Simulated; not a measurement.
# Structure of BiCl₃

BiCl₃ (space group Pnma, No. 62), with a = 7.746 Å, b = 8.929 Å and c = 6.421 Å. This is the relaxed structure, by r²SCAN.

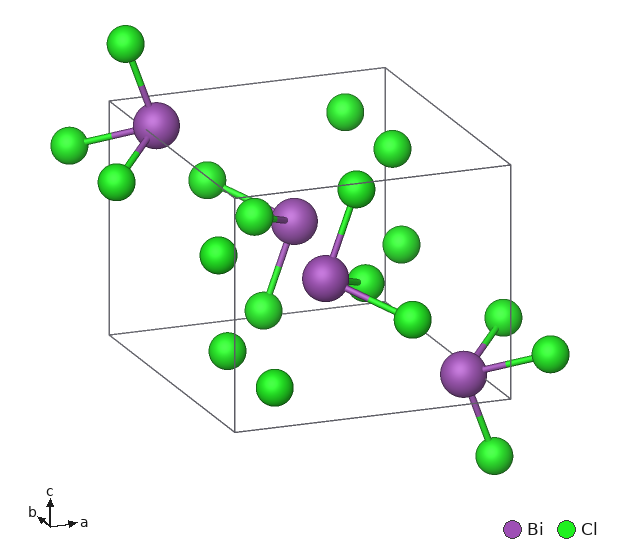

Thin lines mark the conventional cell. Atoms beyond the cell are drawn where they complete the neighbours of those inside.

Each Bi has three Cl neighbours, 2.50–2.58 Å away. Each Cl is bound to one Bi. The bonds drawn end within small groups of atoms, which aren't bound to one another.

The conventional cell holds 4 formula units in 444.1 Å³, which makes a density of 4.72 g/cm³. Whether BiCl₃ takes this structure at room conditions isn't tested here.

The run (cell relaxation, r2SCAN, BiCl3, 16 atoms, k-mesh 4×3×4, cutoff 500 eV) took 5.6 min on 1 thread of AMD EPYC 7R43 (Zen 3), shared host.
